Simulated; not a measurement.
**CH7BNP: trial inputs and their diagnosis**

3 inputs were typed for CH7BNP. Each is run as it stands; the log then has to tell whether the result can be used.

Computed with an electronic-structure code, Gaussian basis. Level: the settings change from run to run.

## 1. The geometry

The structure was relaxed beforehand with PBE0-D4 in a triple-zeta def2 set.

SMILES `CB(N)P`, 11 atoms, charge 0, spin multiplicity 1.

Atoms are counted from 1 here; the program's logs count them from 0.

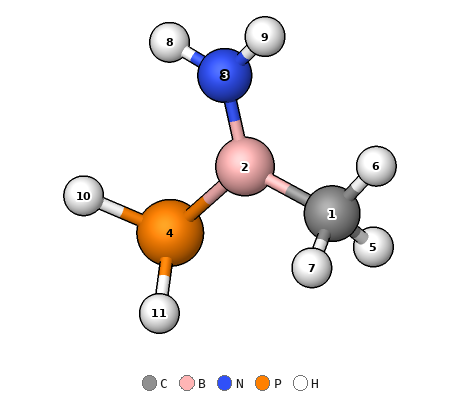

The geometry (carbon grey, boron pink, nitrogen blue, phosphorus orange, hydrogen white); atoms are numbered from 1 in the order of the file.

## 2. Attempt 1

Input file in.yaml:

```yaml
crystal:
  periodic: [false, false, false]
  atoms:
    - {symbol: C, position_ang: [-2.065890, 1.743435, -0.241945]}
    - {symbol: B, position_ang: [0.005485, -0.339750, 0.211399]}
    - {symbol: N, position_ang: [0.807153, -0.937153, 2.648252]}
    - {symbol: P, position_ang: [1.267909, -2.276839, -2.625070]}
    - {symbol: H, position_ang: [-3.597161, 1.045471, -1.443225]}
    - {symbol: H, position_ang: [-2.904572, 2.455373, 1.508571]}
    - {symbol: H, position_ang: [-1.246454, 3.357215, -1.245730]}
    - {symbol: H, position_ang: [2.143097, -2.228448, 3.044257]}
    - {symbol: H, position_ang: [0.081844, -0.094028, 4.192112]}
    - {symbol: H, position_ang: [3.793111, -2.632913, -1.793049]}
    - {symbol: H, position_ang: [1.839255, -0.199703, -4.216832]}
basis:
  gaussian: {orbitals: def2-SVP}
hamiltonian: {xc: {name: BLYP}, dispersion: d3bjatm}
accuracy: high
```

The run is started by

```console
$ dft run in.yaml --threads 2 --pin off --events-out ev --progress --plain --max-ram 4352MiB
```

The log of the run:

```text
Functional definition: BLYP
  name "BLYP"
  cite "Becke, Phys. Rev. A 38, 3098 (1988) doi:10.1103/PhysRevA.38.3098"
  cite "Lee, Yang & Parr, Phys. Rev. B 37, 785 (1988) doi:10.1103/PhysRevB.37.785"
  parameter beta = 0.0042
  parameter a = 0.04918
  parameter b = 0.132
  parameter c = 0.2533
  parameter d = 0.349
  exchange = b88_x(beta = beta)
  correlation = lyp_c(a = a, b = b, c = c, d = d)
2015 factors; integrals over basis functions are off by at most 1.2e-7 eV
mean field evaluation 1: about -12534.0787 eV, gradient 8.8e1 eV
mean field evaluation 2: about -12074.5569 eV, gradient 2.1e2 eV
mean field evaluation 4: about -12305.1237 eV, gradient 1.9e2 eV
mean field evaluation 8: about -12565.6264 eV, gradient 6.8e0 eV
mean field evaluation 16: about -12565.8010 eV, gradient 1.8e-8 eV
mean field evaluation 32: about -12552.1214 eV, gradient 4.6e1 eV
mean field evaluation 64: about -12560.9918 eV, gradient 7.9e0 eV
mean field evaluation 96: about -12565.7870 eV, gradient 1.9e-4 eV
mean field -12565.80102910 eV, -461.7846704134 hartree, gradient 2.9e-8 eV, S^2 0.000000; 4 other end points of the search recorded, 0 dependent functions left out
reference -12565.80111810 eV, -461.7846736843 hartree; 20, 20 occupied and 75, 75 virtual orbitals, 2015 factors
Total energy: -12566.18031823 eV, -461.7986090320 hartree
```

Wall time 9 s (2 threads of Arm Neoverse V2, shared host).

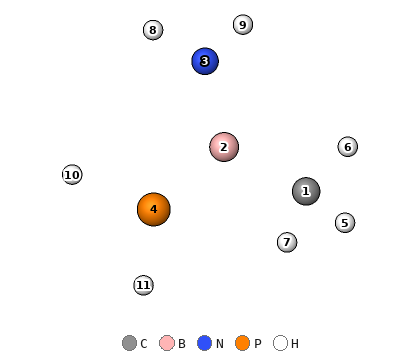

The geometry of this input.

**Diagnosis.** It ended without an error, which proves nothing about the input. The coordinates are in bohr but typed as ångström. The shortest distance is 1.90 Å (N3–H8), against 1.01 Å in the relaxed molecule. Its energy is no property of the relaxed molecule. Cure: take the coordinates from the file in ångström.

## 3. Attempt 2

Input file in.yaml:

```yaml
crystal:
  periodic: [false, false, false]
  atoms:
    - {symbol: C, position_ang: [-2.405088, 2.029689, -0.281670]}
    - {symbol: B, position_ang: [0.006385, -0.395534, 0.246108]}
    - {symbol: N, position_ang: [0.939679, -1.091024, 3.083066]}
    - {symbol: P, position_ang: [1.476086, -2.650671, -3.056079]}
    - {symbol: H, position_ang: [-4.187777, 1.217127, -1.680188]}
    - {symbol: H, position_ang: [-3.381472, 2.858519, 1.756263]}
    - {symbol: H, position_ang: [-1.451108, 3.908434, -1.450266]}
    - {symbol: H, position_ang: [2.494970, -2.594335, 3.544092]}
    - {symbol: H, position_ang: [0.095282, -0.109466, 4.880412]}
    - {symbol: H, position_ang: [4.415899, -3.065210, -2.087449]}
    - {symbol: H, position_ang: [2.141242, -0.232493, -4.909191]}
basis:
  gaussian: {orbitals: def2-mTZVPP}
hamiltonian: {xc: {name: PBEsol}}
accuracy: high
```

Same command.

The log of the run (excerpt; [...] marks lines left out):

```text
Functional definition: PBEsol
  name "PBEsol"
  cite "Perdew et al., Phys. Rev. Lett. 100, 136406 (2008) doi:10.1103/PhysRevLett.100.136406"
  cite "Perdew, Burke & Ernzerhof, Phys. Rev. Lett. 77, 3865 (1996) doi:10.1103/PhysRevLett.77.3865"
  parent pbesol
[...]
2311 factors; integrals over basis functions are off by at most 3.0e-7 eV
[...]
mean field -12525.64770224 eV, -460.3090628683 hartree, gradient 1.8e-8 eV, S^2 0.000000; 6 other end points of the search recorded, 0 dependent functions left out
reference -12525.64770734 eV, -460.3090630557 hartree; 20, 20 occupied and 104, 104 virtual orbitals, 2311 factors
Total energy: -12525.64770734 eV, -460.3090630557 hartree
```

It took 9.5 s on 2 threads of Arm Neoverse V2, shared host; peak memory 0.29 GiB.

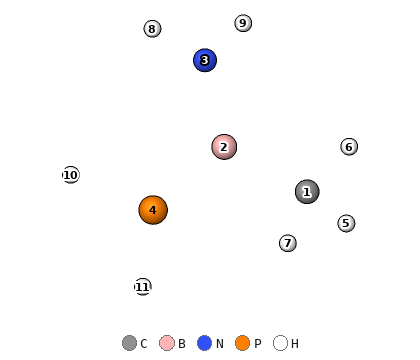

The geometry of this input.

Diagnosis: It ended without an error, which proves nothing about the input. The geometry is stretched to more than twice its size. The shortest distance is 2.21 Å (N3–H8), against 1.01 Å in the relaxed molecule. Its energy is no property of the relaxed molecule. Cure: use the relaxed coordinates.

## 4. Attempt 3

Input file in.yaml:

```yaml
crystal:
  periodic: [false, false, false]
  atoms:
    - {symbol: C, position_ang: [-1.093222, 0.922586, -0.128032]}
    - {symbol: B, position_ang: [0.002902, -0.179788, 0.111867]}
    - {symbol: N, position_ang: [0.427127, -0.495920, 1.401394]}
    - {symbol: P, position_ang: [0.670948, -1.204851, -1.389127]}
    - {symbol: H, position_ang: [-1.903535, 0.553239, -0.763722]}
    - {symbol: H, position_ang: [-1.537033, 1.299327, 0.798301]}
    - {symbol: H, position_ang: [-0.659595, 1.776561, -0.659212]}
    - {symbol: H, position_ang: [1.134077, -1.179243, 1.610951]}
    - {symbol: H, position_ang: [0.043310, -0.049757, 2.218369]}
    - {symbol: H, position_ang: [2.007227, -1.393277, -0.948840]}
    - {symbol: H, position_ang: [0.973292, -0.105678, -2.231450]}
basis:
  gaussian: {orbitals: "6-31G*"}
magnetization: {spin_polarized: true, initial_magnetization: 1}
hamiltonian: {xc: {name: HSE06}, dispersion: d3bj}
scf: {lower_state_search: off}
```

Launched as before.

The log of the run:

```text
Error: a molecule whose nuclei and cores have a total charge of 40 cannot have a net charge of 0 together with 1 unpaired electrons
```

Wall time 0.05 s (2 threads of Arm Neoverse V2, shared host).

What is wrong: Refused before any calculation. The number of unpaired electrons doesn't fit the electron count. To mend it, make charge and initial_magnetization agree: an even electron count takes an even number of unpaired electrons.

## 5. How the tries ended

```
attempt               level      ended                                                            cause    time
      1       BLYP/def2-SVP  converged                the coordinates are in bohr but typed as ångström     9 s
      2  PBEsol/def2-mTZVPP  converged            the geometry is stretched to more than twice its size   9.5 s
      3        HSE06/6-31G*    refused  the number of unpaired electrons doesn't fit the electron count  0.05 s
```

In words: 2 converged, 1 refused. A refusal costs next to no computing time. The dangerous case is the input that converges on a wrong geometry, charge, spin, basis or grid: often only a look at the input shows it.
